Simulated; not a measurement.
# Run report: Ti2Al6O, geometry relaxation (part 1 of 3)

- system: Ti2Al6O (slab, 9 atoms in the cell)
- method: DFT, PBE, plane waves, PAW, no spin polarisation

The structure derives from an entry of the Crystallography Open Database. The input holds or restrains some coordinates. Forces given for the steps count only the free coordinates. Figures and captions count atoms from 1; the log counts them from 0 in places.

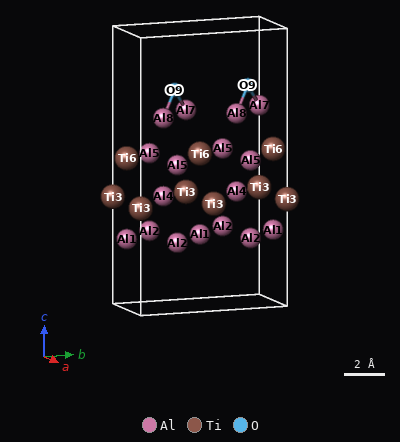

*The input geometry (ball-and-stick view of the 1 × 2 repeat of the cell, with the vacuum cut short, seen slightly off an axis; atoms are numbered from 1 in the order of the input). An atom can appear more than once, as a periodic image.*

**Summary**

| quantity | value |
| --- | --- |
| outcome | converged under the restraints of the input |
| electrons treated | 48 |
| free energy | −8793.1019 eV |
| Fermi energy | 0.128 eV |
| gap on the k-point mesh | none (metallic) |
| final volume | 395.27 Å³ |
| largest force (length of the vector) at the end, held atoms and coordinates included | 0.287 eV/Å |
| hardware | 1 thread of Intel Xeon (Granite Rapids), 32 GiB of memory available, shared host |
| wall time | 47 s |
| peak memory | 0.56 GiB |

**Remarks**

Settings chosen away from the usual ones: scf.occupations.method set to cold (from gaussian); scf.occupations.width set to 0.3 (from 0.1); kpoints.mp_grid.grid set to [4, 4, 1] (from [7, 7, 1]); scf.mixing.algorithm set to anderson; scf.mixing.beta set to 0.5; scf.mixing.ndim set to 2. These settings are looser than, or depart from, a standard set-up, so the numbers are not reference values for this system.

**The input**
```yaml
crystal:
  lattice:
    - [3.9332707214, 0.0, 0.0]
    - [0.0, 4.0077470584, 0.0]
    - [0.0, 0.0, 25.0747359971]
  atoms:
    - { symbol: Al, position: [0.5, 0.0, 0.3389866199] }
    - { symbol: Al, position: [0.0, 0.5, 0.3389866199] }
    - { symbol: Ti, position: [0.0, 0.0, 0.4145827907] }
    - { symbol: Al, position: [0.5, 0.5, 0.4227658128] }
    - { symbol: Al, position: [0.0, 0.5, 0.4992135403] }
    - { symbol: Ti, position: [0.5, 0.0, 0.5058779293] }
    - { symbol: Al, position: [0.0, 0.0, 0.5836527764] }
    - { symbol: Al, position: [0.5, 0.5, 0.5838239292] }
    - { symbol: O, position: [0.25, 0.75, 0.6332760949] }
basis:
  ecutwfc: 420
kpoints:
  mp_grid: { grid: [4, 4, 1] }
hamiltonian:
  xc: pbe
scf:
  occupations: { method: cold, width: 0.3 }
  mixing: { algorithm: anderson, beta: 0.5, ndim: 2 }
output:
  forces: true
  eigenvalues: true
relax:
  adjacent_minimum: "off"
  f_tol: 0.03
  max_steps: 70
  constraints: [{ sites: [0, 1, 2, 3] }]
efield:
  axis: 3
  dipole_correction: true
  ramp_width: 0.04
```

Launch command:
```bash
dft run input.yaml --threads 1 --pin off --max-ram 2560MiB --backend cpu --events-out ev --progress --plain --runs-dir out
```

**The program's output**
```
The last accepted step is kept in [file] (removed where the run ends without a failure and the disk answers)
Engine: dft, x86_64-unknown-linux-gnu
Pseudopotentials: kind: paw
Pseudopotential: Al, paw, valence charge 3, recommended cutoff 420 eV (normal), Al.paw
Pseudopotential: Ti, paw, valence charge 12, recommended cutoff 420 eV (normal), Ti.paw
Pseudopotential: O, paw, valence charge 6, recommended cutoff 420 eV (normal), O.paw
Functional definition: PBE
  parameter kappa = 0.804
  parameter beta = 0.06672455060314922
  exchange = pbe_x(kappa = kappa, mu = beta*pi^2/3)
  correlation = pbe_c(beta = beta)
Crystal: 9 atoms, lattice volume = 395.267 Å³
Basis set: ecut = 420 eV, 7743 PW (Γ), exchange–correlation on 54×54×360 points (8 copies of the dense FFT grid, shifted against one another)
Bands: 33, of which v1, the nominal top of the filled ones, is band 24 counted from 1 (23 counted from 0)
Symmetry: 1 space group operations
Space group: P1 (ITA 1), of the structure as read, at distance tolerance 7.3e-5 Å
k-points: 10 of 16 (time reversal used)
Non-local potential: Al, projectors of the file, l = 0: 2, l = 1: 2, l = 2: 1
Non-local potential: Ti, projectors of the file, l = 0: 3, l = 1: 2, l = 2: 3, l = 3: 1
Non-local potential: O, projectors of the file, l = 0: 2, l = 1: 2, l = 2: 1
PAW form: soft (Blöchl's): semilocal exchange-correlation on the pseudo side does not see the compensation charge
PAW one-centre angular grid: Al, 110 points (default); XC on 64 Gauss nodes
PAW one-centre angular grid: Ti, 590 points (default); XC on 64 Gauss nodes
PAW one-centre angular grid: O, 110 points (default); XC on 64 Gauss nodes
Initial density: superposition of atomic densities (neutral atoms: chi_scale 0, normalization atom), corrected by the library's trained network
Initial wavefunctions: pseudopotential atomic-orbital guess
Functional: x = pbe(κ = 0.804, μ = 0.2195149727645171), c = pbe(β = 0.06672455060314922)
SCF iter   1: F=—  HF=-8792.638240 eV  |F-HF|=—  |Δ(HF+E_count)|=         —  Δρ=4.40e-3  dr2=8.46e-1  ethr=1.77e-3  p=-0.177 e·Å  D=-8.10e-2 V/Å  ΔV_dip=2.03 eV  dr2_dipole=3.19e-1  V_vac-E_F(+/−)=6.16/4.13 eV  ⟨swp⟩=8.0  Hψ=1806  notcnv=0
efield: sawtooth ramp at fractional position 0.9661 (placed from the atoms, in the widest stretch of the axis that holds none; the zero of the levels goes with the place), width 0.0400; the density the first Hamiltonian is built on has a dipole p = -0.177 e·Å; the dipole correction subtracts the counter field D = -8.10e-2 V/Å, which shifts the + side's vacuum level by +2.03 eV against the − side's; the planar-averaged density in the ramp window peaks in size at 6.3e-6 e/Å³
preconditioner: auto → LDOS  [metal: Δε(μ)=0.071 eV  Ē_g=4.822 eV  σ=0.300 eV  W_gap=0.15  n_scr=50 (ndim 2)  ℏωp=10.2 eV  f_vac=0.567  D(μ)=3.84/eV (n_scr^D=10)  β=0.5 kept]
SCF iter   2: F=—  HF=-8792.608354 eV  |F-HF|=—  |Δ(HF+E_count)|=   2.99e-2  S|Δr|=    0.00e0  Δρ=1.99e-3  dr2=1.12e-1  ethr=1.76e-3  p=-0.162 e·Å  D=-7.41e-2 V/Å  ΔV_dip=1.86 eV  dr2_dipole=3.42e-2  V_vac-E_F(+/−)=6.15/4.30 eV  ⟨swp⟩=1.0  Hψ=410  notcnv=0  κ⁻¹=1.0e0(r=1)
SCF iter   3: F=—  HF=-8792.606270 eV  |F-HF|=—  |Δ(HF+E_count)|=   2.08e-3  S|Δr|=    0.00e0  Δρ=6.65e-4  dr2=3.38e-3  ethr=2.34e-4  p=-0.158 e·Å  D=-7.25e-2 V/Å  ΔV_dip=1.82 eV  dr2_dipole=7.43e-4  V_vac-E_F(+/−)=6.16/4.34 eV  ⟨swp⟩=1.0  Hψ=322  notcnv=0  κ⁻¹=1.0e0(r=1)
SCF iter   4: F=—  HF=-8792.607364 eV  |F-HF|=—  |Δ(HF+E_count)|=   1.09e-3  S|Δr|=    0.00e0  Δρ=3.20e-4  dr2=3.34e-4  ethr=7.05e-6  p=-0.158 e·Å  D=-7.26e-2 V/Å  ΔV_dip=1.82 eV  dr2_dipole=8.83e-6  V_vac-E_F(+/−)=6.17/4.35 eV  ⟨swp⟩=2.0  Hψ=483  notcnv=0  κ⁻¹=1.0e0(r=1)
SCF iter   5: F=—  HF=-8792.607688 eV  |F-HF|=—  |Δ(HF+E_count)|=   3.24e-4  S|Δr|=    0.00e0  Δρ=1.52e-4  dr2=8.09e-5  ethr=6.95e-7  p=-0.158 e·Å  D=-7.25e-2 V/Å  ΔV_dip=1.82 eV  dr2_dipole=1.17e-6  V_vac-E_F(+/−)=6.17/4.35 eV  ⟨swp⟩=2.8  Hψ=521  notcnv=0  κ⁻¹=1.0e0(r=1)
SCF iter   6: F=—  HF=-8792.607857 eV  |F-HF|=—  |Δ(HF+E_count)|=   1.69e-4  S|Δr|=    0.00e0  Δρ=3.81e-5  dr2=8.86e-6  ethr=4.69e-8  p=-0.158 e·Å  D=-7.24e-2 V/Å  ΔV_dip=1.82 eV  dr2_dipole=1.42e-7  V_vac-E_F(+/−)=6.17/4.36 eV  ⟨swp⟩=13.7  Hψ=1817  notcnv=0  κ⁻¹=1.0e0(r=1)
SCF iter   7: F=-8792.607871 eV  HF=-8792.607870 eV  |F-HF|=1.12e-6  |Δ(HF+E_count)|=   1.27e-5  S|Δr|=    0.00e0  Δρ=1.22e-5  dr2=7.84e-7  ethr=1.85e-8  p=-0.158 e·Å  D=-7.24e-2 V/Å  ΔV_dip=1.81 eV  dr2_dipole=1.73e-8  V_vac-E_F(+/−)=6.17/4.36 eV  ⟨swp⟩=4.4  Hψ=1244  notcnv=0
SCF 1 converged in 7 iterations: F = -8792.607871 eV  dr2 = 7.84e-7
  greatest PAW one-centre occupation: 0.999 electrons in one spin orbital (limit 2), on the Ti atom at site 2 (counted from 0), in its partial waves of l = 0
relax step   1: F+E_penalty+E_count = -8792.60787101 eV  Δ(F+E_penalty+E_count) = +0.000e0 eV  max|allowed force component| = 2.074e0 eV/Å  Δτ_max = 0.0000 Å  (7 SCF iters, dr2 threshold 2.25e-5 eV, accepted)
Initial density: handed on by an earlier stage of this run
Initial wavefunctions: those handed on with the density
iter 1 solved again at ethr=3.93e-4 eV; its pass at ethr=3.10e-3 eV (dr2=1.89e-1 eV) is discarded
SCF iter   1: F=—  HF=-8792.930103 eV  |F-HF|=—  |Δ(HF+E_count)|=         —  Δρ=6.73e-3  dr2=1.90e-1  ethr=3.93e-4  p=-0.158 e·Å  D=-7.24e-2 V/Å  ΔV_dip=1.81 eV  dr2_dipole=3.69e-3  V_vac-E_F(+/−)=6.19/4.37 eV  ⟨swp⟩=2.0  Hψ=1383  notcnv=0  defer=3
efield: sawtooth ramp at fractional position 0.9661 (handed on by an earlier solve), width 0.0400; the density the first Hamiltonian is built on has a dipole p = -0.158 e·Å; the dipole correction subtracts the counter field D = -7.24e-2 V/Å, which shifts the + side's vacuum level by +1.81 eV against the − side's; the planar-averaged density in the ramp window peaks in size at 1.3e-6 e/Å³
preconditioner: auto → LDOS  [metal: Δε(μ)=0.198 eV  Ē_g=4.926 eV  σ=0.300 eV  W_gap=0.47  n_scr=50 (ndim 2)  ℏωp=10.2 eV  f_vac=0.570  D(μ)=3.53/eV (n_scr^D=10)  β=0.5 kept]
SCF iter   2: F=—  HF=-8792.873966 eV  |F-HF|=—  |Δ(HF+E_count)|=   5.61e-2  S|Δr|=    0.00e0  Δρ=2.53e-3  dr2=1.76e-2  ethr=3.93e-4  p=-0.132 e·Å  D=-6.02e-2 V/Å  ΔV_dip=1.51 eV  dr2_dipole=1.98e-4  V_vac-E_F(+/−)=5.89/4.38 eV  ⟨swp⟩=2.0  Hψ=444  notcnv=0  defer=3  κ⁻¹=1.0e0(r=1)
SCF iter   3: F=—  HF=-8792.870879 eV  |F-HF|=—  |Δ(HF+E_count)|=   3.09e-3  S|Δr|=    0.00e0  Δρ=1.11e-3  dr2=2.90e-3  ethr=3.66e-5  p=-0.136 e·Å  D=-6.23e-2 V/Å  ΔV_dip=1.56 eV  dr2_dipole=4.95e-5  V_vac-E_F(+/−)=5.93/4.37 eV  ⟨swp⟩=2.1  Hψ=472  notcnv=0  defer=3  κ⁻¹=1.0e0(r=1)
SCF iter   4: F=—  HF=-8792.870779 eV  |F-HF|=—  |Δ(HF+E_count)|=   9.93e-5  S|Δr|=    0.00e0  Δρ=4.19e-4  dr2=3.57e-4  ethr=6.04e-6  p=-0.135 e·Å  D=-6.17e-2 V/Å  ΔV_dip=1.55 eV  dr2_dipole=9.90e-6  V_vac-E_F(+/−)=5.92/4.37 eV  ⟨swp⟩=2.3  Hψ=463  notcnv=0  defer=3  κ⁻¹=1.0e0(r=1)
SCF iter   5: F=—  HF=-8792.870860 eV  |F-HF|=—  |Δ(HF+E_count)|=   8.01e-5  S|Δr|=    0.00e0  Δρ=1.59e-4  dr2=5.99e-5  ethr=2.08e-7  p=-0.136 e·Å  D=-6.23e-2 V/Å  ΔV_dip=1.56 eV  dr2_dipole=4.90e-7  V_vac-E_F(+/−)=5.94/4.37 eV  ⟨swp⟩=13.2  Hψ=1904  notcnv=0  κ⁻¹=1.0e0(r=1)
SCF iter   6: F=-8792.870908 eV  HF=-8792.870894 eV  |F-HF|=1.47e-5  |Δ(HF+E_count)|=   3.40e-5  S|Δr|=    0.00e0  Δρ=5.42e-5  dr2=6.95e-6  ethr=1.25e-7  p=-0.136 e·Å  D=-6.23e-2 V/Å  ΔV_dip=1.56 eV  dr2_dipole=2.02e-7  V_vac-E_F(+/−)=5.94/4.37 eV  ⟨swp⟩=6.8  Hψ=1302  notcnv=0
SCF 2 converged in 6 iterations: F = -8792.870908 eV  dr2 = 6.95e-6
relax step   2: F+E_penalty+E_count = -8792.87090831 eV  Δ(F+E_penalty+E_count) = -2.630e-1 eV  max|allowed force component| = 1.532e0 eV/Å  Δτ_max = 0.1947 Å  (6 SCF iters, dr2 threshold 1.00e-4 eV, accepted)
SCF iter   1: F=—  HF=-8793.119065 eV  |F-HF|=—  |Δ(HF+E_count)|=         —  Δρ=6.84e-3  dr2=2.07e-1  ethr=2.90e-3  p=-0.136 e·Å  D=-6.23e-2 V/Å  ΔV_dip=1.56 eV  dr2_dipole=5.43e-5  V_vac-E_F(+/−)=5.95/4.39 eV  ⟨swp⟩=3.3  Hψ=820  notcnv=0  defer=8
efield: sawtooth ramp at fractional position 0.9661 (handed on by an earlier solve), width 0.0400; the density the first Hamiltonian is built on has a dipole p = -0.136 e·Å; the dipole correction subtracts the counter field D = -6.23e-2 V/Å, which shifts the + side's vacuum level by +1.56 eV against the − side's; the planar-averaged density in the ramp window peaks in size at 9.2e-7 e/Å³
preconditioner: auto → LDOS  [metal: Δε(μ)=0.174 eV  Ē_g=5.028 eV  σ=0.300 eV  W_gap=0.42  n_scr=50 (ndim 2)  ℏωp=10.2 eV  f_vac=0.571  D(μ)=3.48/eV (n_scr^D=10)  β=0.5 kept]
SCF iter   2: F=—  HF=-8793.043484 eV  |F-HF|=—  |Δ(HF+E_count)|=   7.56e-2  S|Δr|=    0.00e0  Δρ=2.25e-3  dr2=3.61e-2  ethr=4.31e-4  p=-0.096 e·Å  D=-4.41e-2 V/Å  ΔV_dip=1.11 eV  dr2_dipole=6.67e-3  V_vac-E_F(+/−)=5.50/4.39 eV  ⟨swp⟩=2.3  Hψ=551  notcnv=0  defer=8  κ⁻¹=1.0e0(r=1)
SCF iter   3: F=—  HF=-8793.039682 eV  |F-HF|=—  |Δ(HF+E_count)|=   3.80e-3  S|Δr|=    0.00e0  Δρ=1.08e-3  dr2=3.45e-3  ethr=7.52e-5  p=-0.100 e·Å  D=-4.59e-2 V/Å  ΔV_dip=1.15 eV  dr2_dipole=1.45e-4  V_vac-E_F(+/−)=5.53/4.38 eV  ⟨swp⟩=2.2  Hψ=451  notcnv=0  defer=8  κ⁻¹=1.0e0(r=1)
SCF iter   4: F=—  HF=-8793.039569 eV  |F-HF|=—  |Δ(HF+E_count)|=   1.13e-4  S|Δr|=    0.00e0  Δρ=4.01e-4  dr2=5.31e-4  ethr=7.18e-6  p=-0.098 e·Å  D=-4.48e-2 V/Å  ΔV_dip=1.12 eV  dr2_dipole=9.00e-5  V_vac-E_F(+/−)=5.50/4.38 eV  ⟨swp⟩=2.1  Hψ=410  notcnv=0  defer=8  κ⁻¹=1.0e0(r=1)
SCF iter   5: F=—  HF=-8793.039628 eV  |F-HF|=—  |Δ(HF+E_count)|=   5.86e-5  S|Δr|=    0.00e0  Δρ=1.23e-4  dr2=3.95e-5  ethr=2.08e-7  p=-0.099 e·Å  D=-4.54e-2 V/Å  ΔV_dip=1.14 eV  dr2_dipole=3.33e-7  V_vac-E_F(+/−)=5.52/4.38 eV  ⟨swp⟩=13.6  Hψ=1902  notcnv=0  κ⁻¹=1.0e0(r=1)
SCF iter   6: F=-8793.039658 eV  HF=-8793.039647 eV  |F-HF|=1.09e-5  |Δ(HF+E_count)|=   1.89e-5  S|Δr|=    0.00e0  Δρ=5.58e-5  dr2=9.04e-6  ethr=8.23e-8  p=-0.099 e·Å  D=-4.52e-2 V/Å  ΔV_dip=1.13 eV  dr2_dipole=8.64e-7  V_vac-E_F(+/−)=5.51/4.38 eV  ⟨swp⟩=7.0  Hψ=1274  notcnv=0
SCF 3 converged in 6 iterations: F = -8793.039658 eV  dr2 = 9.04e-6
relax step   3: F+E_penalty+E_count = -8793.03965772 eV  Δ(F+E_penalty+E_count) = -1.687e-1 eV  max|allowed force component| = 2.599e-1 eV/Å  Δτ_max = 0.1947 Å  (6 SCF iters, dr2 threshold 1.00e-4 eV, accepted)
iter 1 solved again at ethr=3.69e-4 eV; its pass at ethr=3.10e-3 eV (dr2=1.77e-1 eV) is discarded
SCF iter   1: F=—  HF=-8793.152059 eV  |F-HF|=—  |Δ(HF+E_count)|=         —  Δρ=5.75e-3  dr2=1.74e-1  ethr=3.69e-4  p=-0.099 e·Å  D=-4.52e-2 V/Å  ΔV_dip=1.13 eV  dr2_dipole=6.19e-3  V_vac-E_F(+/−)=5.51/4.38 eV  ⟨swp⟩=2.0  Hψ=1278  notcnv=0  defer=6
efield: sawtooth ramp at fractional position 0.9661 (handed on by an earlier solve), width 0.0400; the density the first Hamiltonian is built on has a dipole p = -0.099 e·Å; the dipole correction subtracts the counter field D = -4.52e-2 V/Å, which shifts the + side's vacuum level by +1.13 eV against the − side's; the planar-averaged density in the ramp window peaks in size at 1.3e-6 e/Å³
preconditioner: auto → LDOS  [insulator: Δε(μ)=0.211 eV  Ē_g=5.042 eV  σ=0.300 eV  W_gap=0.50  n_scr=50 (ndim 2)  ℏωp=10.2 eV  f_vac=0.572  D(μ)=3.38/eV (n_scr^D=8)  ε∞_Penn≈5.1  β=0.5 kept]
SCF iter   2: F=—  HF=-8793.089695 eV  |F-HF|=—  |Δ(HF+E_count)|=   6.24e-2  S|Δr|=    0.00e0  Δρ=2.07e-3  dr2=1.44e-2  ethr=3.62e-4  p=-0.069 e·Å  D=-3.17e-2 V/Å  ΔV_dip=0.80 eV  dr2_dipole=2.01e-4  V_vac-E_F(+/−)=5.18/4.39 eV  ⟨swp⟩=2.0  Hψ=459  notcnv=0  defer=6  κ⁻¹=1.0e0(r=1)
SCF iter   3: F=—  HF=-8793.086339 eV  |F-HF|=—  |Δ(HF+E_count)|=   3.36e-3  S|Δr|=    0.00e0  Δρ=9.00e-4  dr2=2.07e-3  ethr=3.00e-5  p=-0.074 e·Å  D=-3.37e-2 V/Å  ΔV_dip=0.85 eV  dr2_dipole=4.91e-5  V_vac-E_F(+/−)=5.23/4.39 eV  ⟨swp⟩=2.0  Hψ=477  notcnv=0  defer=6  κ⁻¹=1.0e0(r=1)
SCF iter   4: F=—  HF=-8793.086384 eV  |F-HF|=—  |Δ(HF+E_count)|=   4.58e-5  S|Δr|=    0.00e0  Δρ=3.86e-4  dr2=3.35e-4  ethr=4.31e-6  p=-0.072 e·Å  D=-3.28e-2 V/Å  ΔV_dip=0.82 eV  dr2_dipole=9.56e-6  V_vac-E_F(+/−)=5.21/4.39 eV  ⟨swp⟩=2.0  Hψ=442  notcnv=0  defer=6  κ⁻¹=1.0e0(r=1)
SCF iter   5: F=—  HF=-8793.086397 eV  |F-HF|=—  |Δ(HF+E_count)|=   1.22e-5  S|Δr|=    0.00e0  Δρ=1.62e-4  dr2=6.28e-5  ethr=6.97e-7  p=-0.073 e·Å  D=-3.34e-2 V/Å  ΔV_dip=0.84 eV  dr2_dipole=1.47e-6  V_vac-E_F(+/−)=5.22/4.39 eV  ⟨swp⟩=2.1  Hψ=455  notcnv=0  defer=6  κ⁻¹=1.0e0(r=1)
SCF iter   6: F=—  HF=-8793.086406 eV  |F-HF|=—  |Δ(HF+E_count)|=   9.61e-6  S|Δr|=    0.00e0  Δρ=6.75e-5  dr2=1.04e-5  ethr=1.31e-7  p=-0.073 e·Å  D=-3.32e-2 V/Å  ΔV_dip=0.83 eV  dr2_dipole=1.70e-7  V_vac-E_F(+/−)=5.22/4.39 eV  ⟨swp⟩=2.2  Hψ=436  notcnv=0  defer=6  κ⁻¹=1.0e0(r=1)
SCF iter   7: F=-8793.086412 eV  HF=-8793.086411 eV  |F-HF|=1.73e-6  |Δ(HF+E_count)|=   4.58e-6  S|Δr|=    0.00e0  Δρ=2.77e-5  dr2=1.98e-6  ethr=8.80e-9  p=-0.073 e·Å  D=-3.33e-2 V/Å  ΔV_dip=0.84 eV  dr2_dipole=8.08e-8  V_vac-E_F(+/−)=5.22/4.39 eV  ⟨swp⟩=15.2  Hψ=1692  notcnv=0
SCF 4 converged in 7 iterations: F = -8793.086412 eV  dr2 = 1.98e-6
relax step   4: F+E_penalty+E_count = -8793.08641243 eV  Δ(F+E_penalty+E_count) = -4.675e-2 eV  max|allowed force component| = 9.435e-2 eV/Å  Δτ_max = 0.1986 Å  (7 SCF iters, dr2 threshold 4.22e-6 eV, accepted)
iter 1 solved again at ethr=4.75e-4 eV; its pass at ethr=3.10e-3 eV (dr2=2.28e-1 eV) is discarded
```
